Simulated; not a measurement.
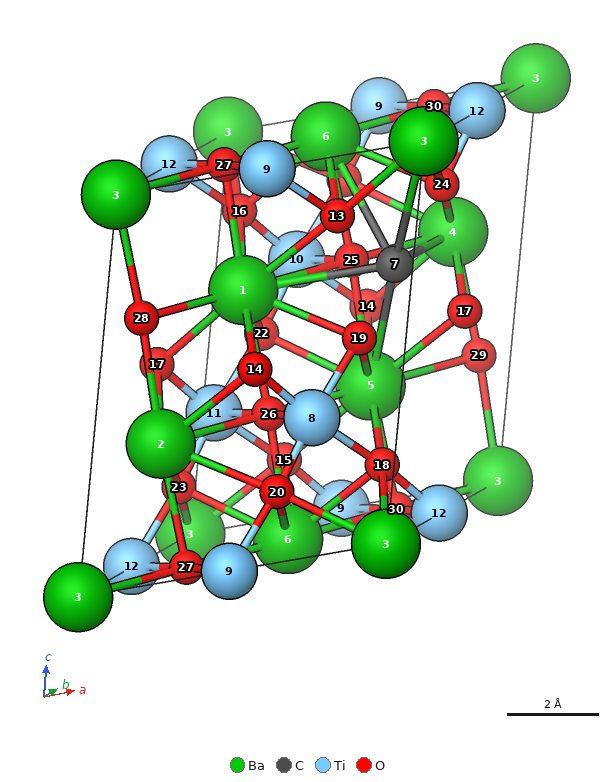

Fig. 1: The input geometry (ball-and-stick view of the cell of the calculation, seen slightly off an axis; atoms are numbered from 1 in the order of the input).

**Geometry relaxation of Ba₆Ti₅CO₁₈ (part 1 of 3)**

The run: geometry relaxation of Ba₆Ti₅CO₁₈ (defect cell, 30 atoms in the cell). Method and program: DFT PBEsol, scalar-relativistic, plane waves, PAW, no spin polarisation.

The structure derives from a Materials Project entry. It belongs to a series of runs on one base structure; here: C_Ti, charge +0, atoms relaxed at the host's cell. Figures and captions count atoms from 1; the log counts them from 0 in places.

## Input file
```yaml
crystal:
  lattice:
    - [3.9499158408, 0.0, -5.6773134618]
    - [-3.9499158408, 0.0, -5.6773134618]
    - [0.0, 8.4853537587, -2.8386567309]
  atoms:
    - { symbol: Ba, position: [0.33151737, 0.33151737, 0.6666666667] }
    - { symbol: Ba, position: [0.1648507034, 0.1648507034, 0.3333333333] }
    - { symbol: Ba, position: [0.9981840367, 0.9981840367, 0.0] }
    - { symbol: Ba, position: [0.83151737, 0.83151737, 0.6666666667] }
    - { symbol: Ba, position: [0.6648507034, 0.6648507034, 0.3333333333] }
    - { symbol: Ba, position: [0.4981840367, 0.4981840367, 1.0] }
    - { symbol: C, position: [0.8250937907, 0.3250937907, 0.6666666667] }
    - { symbol: Ti, position: [0.658427124, 0.158427124, 0.3333333333] }
    - { symbol: Ti, position: [0.4917604574, 0.9917604574, 0.0] }
    - { symbol: Ti, position: [0.3250937907, 0.8250937907, 0.6666666667] }
    - { symbol: Ti, position: [0.158427124, 0.658427124, 0.3333333333] }
    - { symbol: Ti, position: [0.9917604574, 0.4917604574, 0.0] }
    - { symbol: O, position: [0.6744531235, 0.1744531235, 0.8303859366] }
    - { symbol: O, position: [0.5077864568, 0.0077864568, 0.4970526033] }
    - { symbol: O, position: [0.3411197902, 0.8411197902, 0.16371927] }
    - { symbol: O, position: [0.1744531235, 0.6744531235, 0.8303859366] }
    - { symbol: O, position: [0.0077864568, 0.5077864568, 0.4970526033] }
    - { symbol: O, position: [0.8411197902, 0.3411197902, 0.16371927] }
    - { symbol: O, position: [0.7563127585, 0.2563127585, 0.5029473967] }
    - { symbol: O, position: [0.5896460918, 0.0896460918, 0.1696140634] }
    - { symbol: O, position: [0.4229794252, 0.9229794252, 0.83628073] }
    - { symbol: O, position: [0.2563127585, 0.7563127585, 0.5029473967] }
    - { symbol: O, position: [0.0896460918, 0.5896460918, 0.1696140634] }
    - { symbol: O, position: [0.9229794252, 0.4229794252, 0.83628073] }
    - { symbol: O, position: [0.5893396239, 0.5893396239, 0.6666666667] }
    - { symbol: O, position: [0.4226729573, 0.4226729573, 0.3333333333] }
    - { symbol: O, position: [0.2560062906, 0.2560062906, 1.0] }
    - { symbol: O, position: [0.0893396239, 0.0893396239, 0.6666666667] }
    - { symbol: O, position: [0.9226729573, 0.9226729573, 0.3333333333] }
    - { symbol: O, position: [0.7560062906, 0.7560062906, 1.0] }
  host:
    lattice:
      - [3.9499158408, 0.0, 0.0]
      - [0.0, 2.8284512529, 2.8386567309]
      - [0.0, -2.8284512529, 2.8386567309]
    atoms:
      - { symbol: Ba, position: [0.0, 0.0036319266, 0.0036319266] }
      - { symbol: Ti, position: [0.5, 0.5164790853, 0.5164790853] }
      - { symbol: O, position: [0.5, 0.9814796896, 0.4903218797] }
      - { symbol: O, position: [0.5, 0.4903218797, 0.9814796896] }
      - { symbol: O, position: [0.0, 0.4879874188, 0.4879874188] }
basis:
  ecutwfc: 420
  xc_grid: 2
kpoints:
  mp_grid: { grid: [2, 2, 2], shift: [0.5, 0.5, 0.5] }
hamiltonian:
  xc: pbesol
scf:
  occupations: { method: gaussian, width: 0.02 }
output:
  forces: true
  stress: false
  eigenvalues: true
  charged_corrections: { defect_position: [0.82509379, 0.32509379, 0.66666667] }
relax:
  adjacent_minimum: "off"
  f_tol: 0.03
  max_steps: 40
```

Machine: 8 threads of Arm Neoverse V2, 24 GiB of memory available, shared host.

Launch command:
```bash
dft run input.yaml --threads 8 --pin off --max-ram 16384MiB --backend cpu --events-out ev --progress --plain --runs-dir out
```

## Log
```
Engine: dft, aarch64-unknown-linux-gnu
Pseudopotentials: kind: paw
Pseudopotential: Ba, paw, valence charge 10, recommended cutoff 420 eV (normal), Ba.paw
Pseudopotential: C, paw, valence charge 4, recommended cutoff 420 eV (normal), C.paw
Pseudopotential: Ti, paw, valence charge 12, recommended cutoff 420 eV (normal), Ti.paw
Pseudopotential: O, paw, valence charge 6, recommended cutoff 420 eV (normal), O.paw
Functional definition: PBEsol
  exchange = pbesol_x
  correlation = pbesol_c
Crystal: 30 atoms, lattice volume = 380.567 Å³
Basis set: ecut = 420 eV, 7453 PW (Γ), exchange–correlation on 96×96×120 points (8 copies of the dense FFT grid, shifted against one another)
Bands: 146, of which v1, the nominal top of the filled ones, is band 116 counted from 1 (115 counted from 0)
Symmetry: 2 space group operations
Space group: Cm (ITA 8), of the structure as read, at distance tolerance 7.2e-5 Å
k-points: 3 of 8 (time reversal used)
Non-local potential: Ba, projectors of the file, l = 0: 3, l = 1: 2, l = 2: 2, l = 3: 2
Non-local potential: C, projectors of the file, l = 0: 2, l = 1: 2, l = 2: 1
Non-local potential: Ti, projectors of the file, l = 0: 3, l = 1: 2, l = 2: 3, l = 3: 1
Non-local potential: O, projectors of the file, l = 0: 2, l = 1: 2, l = 2: 1
PAW form: soft (Blöchl's): semilocal exchange-correlation on the pseudo side does not see the compensation charge
PAW frozen core: Ba, regenerated for the run's functional, and the local potential with it (the file was generated under x = pbe(κ = 0.804, μ = 0.2195149727645171), c = pbe(β = 0.06672455060314922))
PAW frozen core: C, regenerated for the run's functional, and the local potential with it (the file was generated under x = pbe(κ = 0.804, μ = 0.2195149727645171), c = pbe(β = 0.06672455060314922))
PAW frozen core: Ti, regenerated for the run's functional, and the local potential with it (the file was generated under x = pbe(κ = 0.804, μ = 0.2195149727645171), c = pbe(β = 0.06672455060314922))
PAW frozen core: O, regenerated for the run's functional, and the local potential with it (the file was generated under x = pbe(κ = 0.804, μ = 0.2195149727645171), c = pbe(β = 0.06672455060314922))
PAW one-centre angular grid: Ba, 194 points (default); XC on 64 Gauss nodes
PAW one-centre angular grid: C, 110 points (default); XC on 64 Gauss nodes
PAW one-centre angular grid: Ti, 590 points (default); XC on 64 Gauss nodes
PAW one-centre angular grid: O, 110 points (default); XC on 64 Gauss nodes
Initial density: superposition of atomic densities (neutral atoms: chi_scale 0, normalization atom), corrected by the library's trained network
Initial wavefunctions: pseudopotential atomic-orbital guess
Functional: x = pbesol(κ = 0.804, μ = 0.12345679012345678), c = pbesol(β = 0.046)
SCF iter   1: F=—  HF=-57922.808963 eV  |F-HF|=—  |Δ(HF+E_count)|=         —  Δρ=1.98e-2  dr2=1.93e0  ethr=1.77e-3  ⟨swp⟩=6.0  Hψ=1817  notcnv=0  defer=6
preconditioner: auto → Resta (q_TF=auto, 2.512 Å⁻¹)  ε∞=5.8  [insulator: Δε(μ)=0.517 eV  Ē_g=11.982 eV  σ=0.020 eV  W_gap=1.00  n_scr=102 (ndim 8)  ℏωp=26.4 eV  f_vac=0.000  D(μ)=0.00/eV (n_scr^D=0)  ε∞_Penn≈5.8]
SCF iter   2: F=—  HF=-57922.472545 eV  |F-HF|=—  |Δ(HF+E_count)|=   3.36e-1  Δρ=7.48e-3  dr2=4.05e-1  ethr=8.32e-4  ⟨swp⟩=2.0  Hψ=590  notcnv=0  defer=73
SCF iter   3: F=—  HF=-57922.402369 eV  |F-HF|=—  |Δ(HF+E_count)|=   7.02e-2  Δρ=2.05e-3  dr2=2.92e-2  ethr=1.75e-4  ⟨swp⟩=2.3  Hψ=546  notcnv=0  defer=73
SCF iter   4: F=—  HF=-57922.395604 eV  |F-HF|=—  |Δ(HF+E_count)|=   6.77e-3  Δρ=4.08e-4  dr2=1.01e-3  ethr=1.26e-5  ⟨swp⟩=2.0  Hψ=659  notcnv=0  defer=73
SCF iter   5: F=—  HF=-57922.394987 eV  |F-HF|=—  |Δ(HF+E_count)|=   6.17e-4  Δρ=1.09e-4  dr2=3.51e-5  ethr=4.34e-7  ⟨swp⟩=2.3  Hψ=725  notcnv=0  defer=71
SCF iter   6: F=-57922.394982 eV  HF=-57922.394984 eV  |F-HF|=1.38e-6  |Δ(HF+E_count)|=   2.93e-6  Δρ=2.85e-5  dr2=3.06e-6  ethr=9.70e-9  ⟨swp⟩=11.3  Hψ=2262  notcnv=0
SCF 1 converged in 6 iterations: F = -57922.394982 eV  dr2 = 3.06e-6
  greatest PAW one-centre occupation: 0.999 electrons in one spin orbital (limit 2), on the Ti atom at site 7 (counted from 0), in its partial waves of l = 0
relax step   1: F+E_penalty+E_count = -57922.39498231 eV  Δ(F+E_penalty+E_count) = +0.000e0 eV  max|allowed force component| = 3.513e0 eV/Å  Δτ_max = 0.0000 Å  (6 SCF iters, dr2 threshold 2.25e-5 eV, accepted)
Initial density: handed on by an earlier stage of this run
Initial wavefunctions: those handed on with the density
SCF iter   1: F=—  HF=-57924.228277 eV  |F-HF|=—  |Δ(HF+E_count)|=         —  Δρ=3.97e-2  dr2=1.38e1  ethr=3.10e-3  ⟨swp⟩=5.0  Hψ=1186  notcnv=0  defer=12
preconditioner: auto → Resta (q_TF=auto, 2.512 Å⁻¹)  ε∞=5.7  [insulator: Δε(μ)=0.061 eV  Ē_g=12.115 eV  σ=0.020 eV  W_gap=0.97  n_scr=102 (ndim 8)  ℏωp=26.4 eV  f_vac=0.000  D(μ)=3.86/eV (n_scr^D=18)  ε∞_Penn≈5.7]
SCF iter   2: F=—  HF=-57923.372463 eV  |F-HF|=—  |Δ(HF+E_count)|=   8.56e-1  Δρ=1.60e-2  dr2=1.45e0  ethr=3.10e-3  ⟨swp⟩=1.7  Hψ=515  notcnv=0  defer=36
SCF iter   3: F=—  HF=-57923.176999 eV  |F-HF|=—  |Δ(HF+E_count)|=   1.95e-1  Δρ=6.68e-3  dr2=3.68e-1  ethr=6.25e-4  ⟨swp⟩=2.0  Hψ=551  notcnv=0  defer=66
SCF iter   4: F=—  HF=-57923.108956 eV  |F-HF|=—  |Δ(HF+E_count)|=   6.80e-2  Δρ=1.80e-3  dr2=3.84e-2  ethr=1.58e-4  ⟨swp⟩=2.0  Hψ=635  notcnv=0  defer=72
SCF iter   5: F=—  HF=-57923.103008 eV  |F-HF|=—  |Δ(HF+E_count)|=   5.95e-3  Δρ=1.03e-3  dr2=6.74e-3  ethr=1.66e-5  ⟨swp⟩=2.0  Hψ=488  notcnv=0  defer=72
SCF iter   6: F=—  HF=-57923.101903 eV  |F-HF|=—  |Δ(HF+E_count)|=   1.11e-3  Δρ=3.49e-4  dr2=8.73e-4  ethr=2.91e-6  ⟨swp⟩=2.0  Hψ=472  notcnv=0  defer=72
SCF iter   7: F=—  HF=-57923.101763 eV  |F-HF|=—  |Δ(HF+E_count)|=   1.40e-4  Δρ=1.39e-4  dr2=1.60e-4  ethr=3.76e-7  ⟨swp⟩=2.0  Hψ=627  notcnv=0  defer=72
SCF iter   8: F=-57923.101723 eV  HF=-57923.101735 eV  |F-HF|=1.16e-5  |Δ(HF+E_count)|=   2.82e-5  Δρ=4.17e-5  dr2=1.33e-5  ethr=4.31e-8  ⟨swp⟩=11.0  Hψ=2320  notcnv=0
SCF 2 converged in 8 iterations: F = -57923.101723 eV  dr2 = 1.33e-5
[... from here on the iterations of each SCF are left out, up to the last one ...]
relax step   2: F+E_penalty+E_count = -57923.10172320 eV  Δ(F+E_penalty+E_count) = -7.067e-1 eV  max|allowed force component| = 4.937e0 eV/Å  Δτ_max = 0.1950 Å  (8 SCF iters, dr2 threshold 1.00e-4 eV, accepted)
preconditioner: auto → Resta (q_TF=auto, 2.512 Å⁻¹)  ε∞=5.7  [insulator: Δε(μ)=0.722 eV  Ē_g=12.217 eV  σ=0.020 eV  W_gap=1.00  n_scr=102 (ndim 8)  ℏωp=26.4 eV  f_vac=0.000  D(μ)=0.00/eV (n_scr^D=0)  ε∞_Penn≈5.7]
SCF 3 converged in 6 iterations: F = -57925.317417 eV  dr2 = 2.37e-6
relax step   3: F+E_penalty+E_count = -57925.31741685 eV  Δ(F+E_penalty+E_count) = -2.216e0 eV  max|allowed force component| = 5.932e0 eV/Å  Δτ_max = 0.1949 Å  (6 SCF iters, dr2 threshold 1.00e-4 eV, accepted)
preconditioner: auto → Resta (q_TF=auto, 2.512 Å⁻¹)  ε∞=5.5  [insulator: Δε(μ)=1.558 eV  Ē_g=12.419 eV  σ=0.020 eV  W_gap=1.00  n_scr=102 (ndim 8)  ℏωp=26.4 eV  f_vac=0.000  D(μ)=0.00/eV (n_scr^D=0)  ε∞_Penn≈5.5]
SCF 4 converged in 6 iterations: F = -57927.013968 eV  dr2 = 4.87e-6
relax step   4: F+E_penalty+E_count = -57927.01396816 eV  Δ(F+E_penalty+E_count) = -1.697e0 eV  max|allowed force component| = 2.230e0 eV/Å  Δτ_max = 0.1948 Å  (6 SCF iters, dr2 threshold 1.00e-4 eV, accepted)
preconditioner: auto → Resta (q_TF=auto, 2.512 Å⁻¹)  ε∞=5.4  [insulator: Δε(μ)=2.307 eV  Ē_g=12.554 eV  σ=0.020 eV  W_gap=1.00  n_scr=102 (ndim 8)  ℏωp=26.4 eV  f_vac=0.000  D(μ)=0.00/eV (n_scr^D=0)  ε∞_Penn≈5.4]
SCF 5 converged in 6 iterations: F = -57928.406351 eV  dr2 = 1.83e-5
relax step   5: F+E_penalty+E_count = -57928.40635060 eV  Δ(F+E_penalty+E_count) = -1.392e0 eV  max|allowed force component| = 1.408e0 eV/Å  Δτ_max = 0.1990 Å  (6 SCF iters, dr2 threshold 1.00e-4 eV, accepted)
preconditioner: auto → Resta (q_TF=auto, 2.512 Å⁻¹)  ε∞=5.3  [insulator: Δε(μ)=2.445 eV  Ē_g=12.741 eV  σ=0.020 eV  W_gap=1.00  n_scr=102 (ndim 8)  ℏωp=26.4 eV  f_vac=0.000  D(μ)=0.00/eV (n_scr^D=0)  ε∞_Penn≈5.3]
SCF 6 converged in 6 iterations: F = -57928.670193 eV  dr2 = 8.87e-6
relax step   6: F+E_penalty+E_count = -57928.67019307 eV  Δ(F+E_penalty+E_count) = -2.638e-1 eV  max|allowed force component| = 7.644e-1 eV/Å  Δτ_max = 0.2000 Å  (6 SCF iters, dr2 threshold 1.00e-4 eV, accepted)
preconditioner: auto → Resta (q_TF=auto, 2.512 Å⁻¹)  ε∞=5.3  [insulator: Δε(μ)=2.150 eV  Ē_g=12.751 eV  σ=0.020 eV  W_gap=1.00  n_scr=102 (ndim 8)  ℏωp=26.4 eV  f_vac=0.000  D(μ)=0.00/eV (n_scr^D=0)  ε∞_Penn≈5.3]
SCF 7 converged in 6 iterations: F = -57928.796156 eV  dr2 = 5.96e-7
relax step   7: F+E_penalty+E_count = -57928.79615610 eV  Δ(F+E_penalty+E_count) = -1.260e-1 eV  max|allowed force component| = 1.314e0 eV/Å  Δτ_max = 0.0554 Å  (6 SCF iters, dr2 threshold 1.00e-4 eV, accepted)
preconditioner: auto → Resta (q_TF=auto, 2.512 Å⁻¹)  ε∞=5.3  [insulator: Δε(μ)=2.228 eV  Ē_g=12.747 eV  σ=0.020 eV  W_gap=1.00  n_scr=102 (ndim 8)  ℏωp=26.4 eV  f_vac=0.000  D(μ)=0.00/eV (n_scr^D=0)  ε∞_Penn≈5.3]
SCF 8 converged in 6 iterations: F = -57928.809488 eV  dr2 = 1.28e-8
relax step   8: F+E_penalty+E_count = -57928.80948797 eV  Δ(F+E_penalty+E_count) = -1.333e-2 eV  max|allowed force component| = 1.314e0 eV/Å  Δτ_max = 0.0130 Å  (6 SCF iters, dr2 threshold 1.00e-4 eV, accepted)
preconditioner: auto → Resta (q_TF=auto, 2.512 Å⁻¹)  ε∞=5.3  [insulator: Δε(μ)=2.430 eV  Ē_g=12.748 eV  σ=0.020 eV  W_gap=1.00  n_scr=102 (ndim 8)  ℏωp=26.4 eV  f_vac=0.000  D(μ)=0.00/eV (n_scr^D=0)  ε∞_Penn≈5.3]
SCF 9 converged in 6 iterations: F = -57928.830965 eV  dr2 = 2.57e-7
relax step   9: F+E_penalty+E_count = -57928.83096476 eV  Δ(F+E_penalty+E_count) = -2.148e-2 eV  max|allowed force component| = 1.165e0 eV/Å  Δτ_max = 0.0502 Å  (6 SCF iters, dr2 threshold 1.00e-4 eV, accepted)
preconditioner: auto → Resta (q_TF=auto, 2.512 Å⁻¹)  ε∞=5.3  [insulator: Δε(μ)=2.383 eV  Ē_g=12.763 eV  σ=0.020 eV  W_gap=1.00  n_scr=102 (ndim 8)  ℏωp=26.4 eV  f_vac=0.000  D(μ)=0.00/eV (n_scr^D=0)  ε∞_Penn≈5.3]
SCF 10 converged in 6 iterations: F = -57928.839800 eV  dr2 = 6.92e-8
relax step  10: F+E_penalty+E_count = -57928.83979969 eV  Δ(F+E_penalty+E_count) = -8.835e-3 eV  max|allowed force component| = 7.082e-2 eV/Å  Δτ_max = 0.0206 Å  (6 SCF iters, dr2 threshold 1.00e-4 eV, accepted)
preconditioner: auto → Resta (q_TF=auto, 2.512 Å⁻¹)  ε∞=5.3  [insulator: Δε(μ)=2.361 eV  Ē_g=12.757 eV  σ=0.020 eV  W_gap=1.00  n_scr=102 (ndim 8)  ℏωp=26.4 eV  f_vac=0.000  D(μ)=0.00/eV (n_scr^D=0)  ε∞_Penn≈5.3]
SCF 11 converged in 6 iterations: F = -57928.841097 eV  dr2 = 2.25e-8
relax step  11: F+E_penalty+E_count = -57928.84109743 eV  Δ(F+E_penalty+E_count) = -1.298e-3 eV  max|allowed force component| = 4.006e-2 eV/Å  Δτ_max = 0.0097 Å  (6 SCF iters, accepted)
SCF iter   1: F=—  HF=-57928.841702 eV  |F-HF|=—  |Δ(HF+E_count)|=         —  Δρ=3.04e-4  dr2=3.09e-4  ethr=2.09e-6  ⟨swp⟩=2.0  Hψ=813  notcnv=0  defer=75
preconditioner: auto → Resta (q_TF=auto, 2.512 Å⁻¹)  ε∞=5.3  [insulator: Δε(μ)=2.361 eV  Ē_g=12.760 eV  σ=0.020 eV  W_gap=1.00  n_scr=102 (ndim 8)  ℏωp=26.4 eV  f_vac=0.000  D(μ)=0.00/eV (n_scr^D=0)  ε∞_Penn≈5.3]
SCF iter   2: F=—  HF=-57928.841663 eV  |F-HF|=—  |Δ(HF+E_count)|=   3.91e-5  Δρ=1.46e-4  dr2=7.92e-5  ethr=1.33e-7  ⟨swp⟩=2.0  Hψ=507  notcnv=0  defer=75
SCF iter   3: F=—  HF=-57928.841265 eV  |F-HF|=—  |Δ(HF+E_count)|=   3.98e-4  Δρ=2.12e-5  dr2=2.34e-6  ethr=3.41e-8  ⟨swp⟩=2.0  Hψ=579  notcnv=0  defer=75
SCF iter   4: F=—  HF=-57928.841265 eV  |F-HF|=—  |Δ(HF+E_count)|=   4.56e-7  Δρ=6.36e-6  dr2=2.24e-7  ethr=1.01e-9  ⟨swp⟩=2.0  Hψ=557  notcnv=0  defer=75
iter 5 did not close the SCF: its close was put off for the readings that it lacked (scf_convergence_deferred on its scf_iter line)
SCF iter   5: F=-57928.841265 eV  HF=-57928.841265 eV  |F-HF|=4.43e-9  |Δ(HF+E_count)|=   9.39e-9  Δρ=2.01e-6  dr2=1.26e-8  ethr=9.64e-11  ⟨swp⟩=2.0  Hψ=705  notcnv=0  defer=75
SCF iter   6: F=-57928.841265 eV  HF=-57928.841265 eV  |F-HF|=5.17e-10  |Δ(HF+E_count)|=  4.80e-10  Δρ=6.41e-7  dr2=1.27e-9  ethr=5.44e-12  ⟨swp⟩=7.3  Hψ=1961  notcnv=0
SCF 12 converged in 6 iterations: F = -57928.841265 eV  dr2 = 1.27e-9
relax step  12: F+E_penalty+E_count = -57928.84126464 eV  Δ(F+E_penalty+E_count) = -1.672e-4 eV  max|allowed force component| = 1.254e-2 eV/Å  Δτ_max = 0.0028 Å  (6 SCF iters, accepted)
```

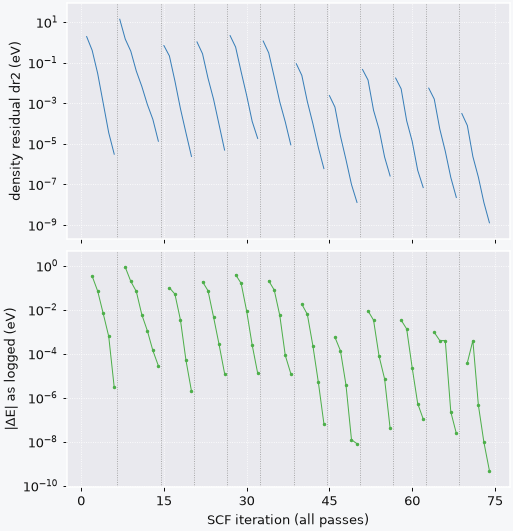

Fig. 2: Convergence of the self-consistent field: density residual dr2 and size of the energy change against the SCF iteration. The dotted lines part the SCF passes of the relaxation: geometry steps, rejected trials and re-solves on a re-selected basis. The 12 passes take 6 to 8 iterations each, 74 in all.

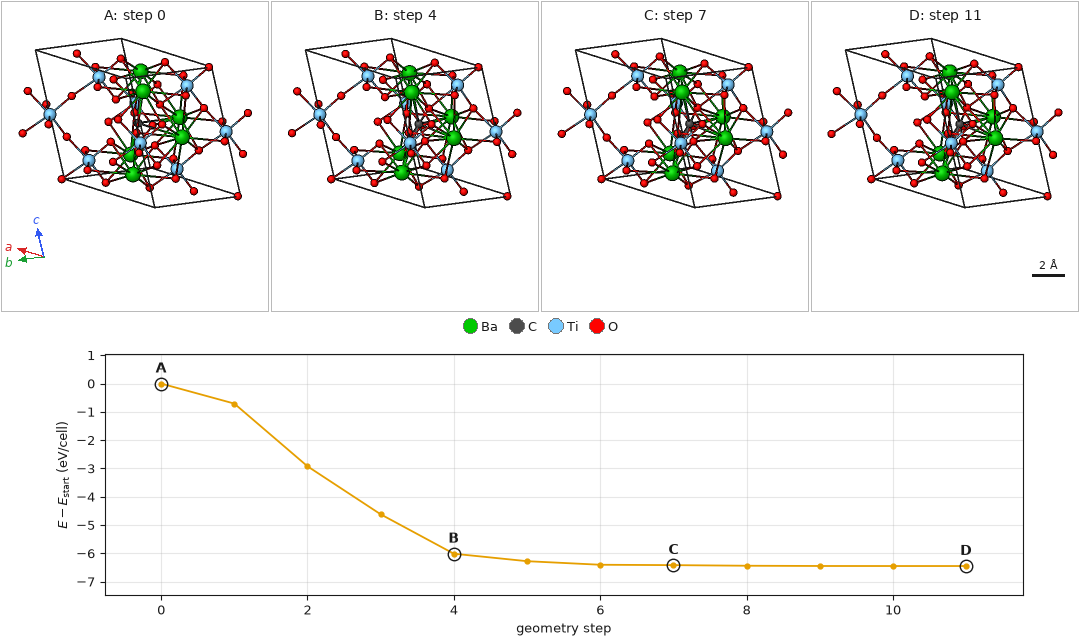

Fig. 3: Frames of the relaxation (ball-and-stick view of the cell of the calculation (origin shifted), with bonded neighbours outside it, seen at an oblique angle) above the curves, on which the letters mark them (the first geometry is step 0 here and step 1 in the log).

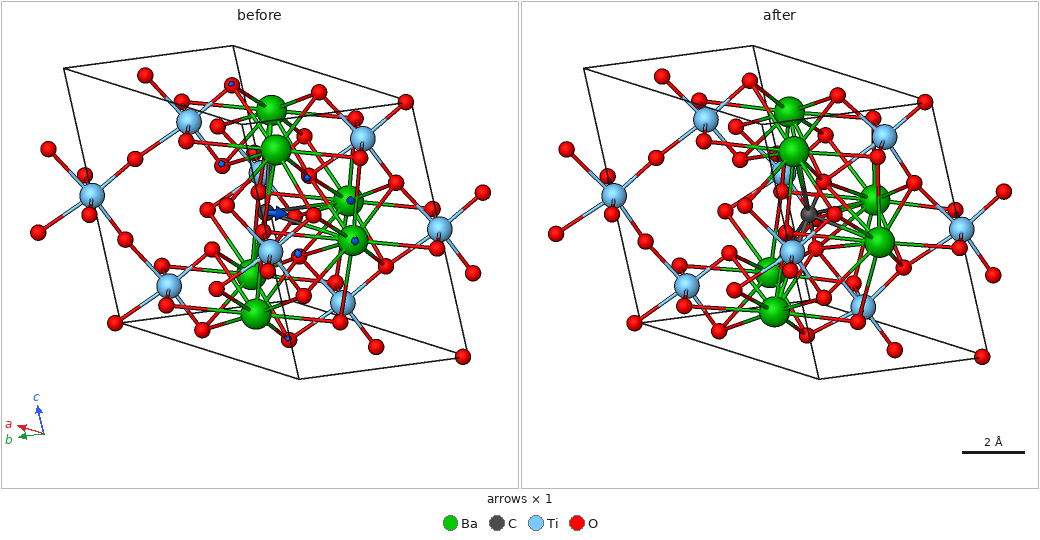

Fig. 4: Before (left) and after (right) the relaxation, at one scale (ball-and-stick view of the cell of the calculation (origin shifted), with bonded neighbours outside it, seen at an oblique angle). The blue arrows give the displacements, at true length. The energy falls by 6.446 eV per cell of the calculation in 11 geometry steps. Largest force component: 3.5 eV/Å at the start, 0.013 eV/Å at the end. The largest move is that of C7, 0.76 Å. By element the largest moves are C 0.76 Å, O 0.29 Å, Ba 0.26 Å, Ti 0.14 Å. The cell doesn't change. Among the contacts that change: C7–O13 1.866 → 1.203 Å, Ti8–O19 2.147 → 2.538 Å, Ba1–C7 3.518 → 3.909 Å, Ti9–O13 2.147 → 2.490 Å. New bonds form: C7–O13 (1.87 → 1.20 Å), C7–O19 (1.87 → 1.20 Å). Among the angles that change: O14–Ti8–O18 174.0° → 161.9°, Ba1–O24–Ba6 176.1° → 164.1°, Ba1–O13–Ba3 176.1° → 165.0°. (Atoms are counted from 1 in the order of the input.)

Timing: the PBEsol relaxation behind this (30 atoms in its input) took 52 s of wall time on 8 threads of Arm Neoverse V2. The machine was shared, so the time is rough. The program was a development build.
